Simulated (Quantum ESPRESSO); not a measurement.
# Counting the atoms in a cell of YC₂

YC₂, tetragonal, space group I4/mmm (No. 139); a = 3.678 Å and c = 6.190 Å. The picture shows the structure after relaxing cell and atoms with PBE in Quantum ESPRESSO.

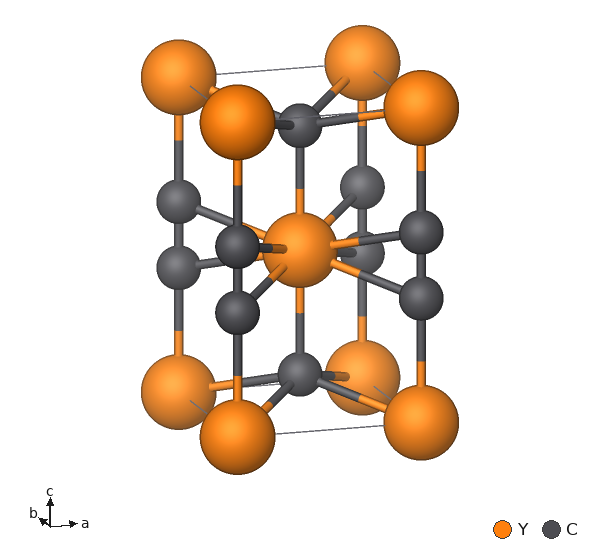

The picture shows more atoms than one cell owns: a corner is shared by eight cells, an edge by four and a face by two. That gives:

| element | place | drawn | share of each | atoms |
| --- | --- | --- | --- | --- |
| Y | at a corner | 8 | 1/8 | 1 |
| Y | inside | 1 | 1 | 1 |
| C | on an edge | 8 | 1/4 | 2 |
| C | inside | 2 | 1 | 2 |

So the cell holds 2 Y and 4 C, which is two formula units of YC₂.

Its volume is 83.72 Å³ and the atoms in it weigh 225.86 u, so the density is 225.86 × 1.6605 / 83.72 = 4.48 g/cm³.

The run (Quantum ESPRESSO's pw.x, cell relaxation, PBE, YC2, 3 atoms, k-mesh 12×12×12, cutoff 884.4 eV) took 2 min on 4 MPI ranks of Arm Neoverse V1, shared host.

[This study's Quantum ESPRESSO runs used version 7.5.]
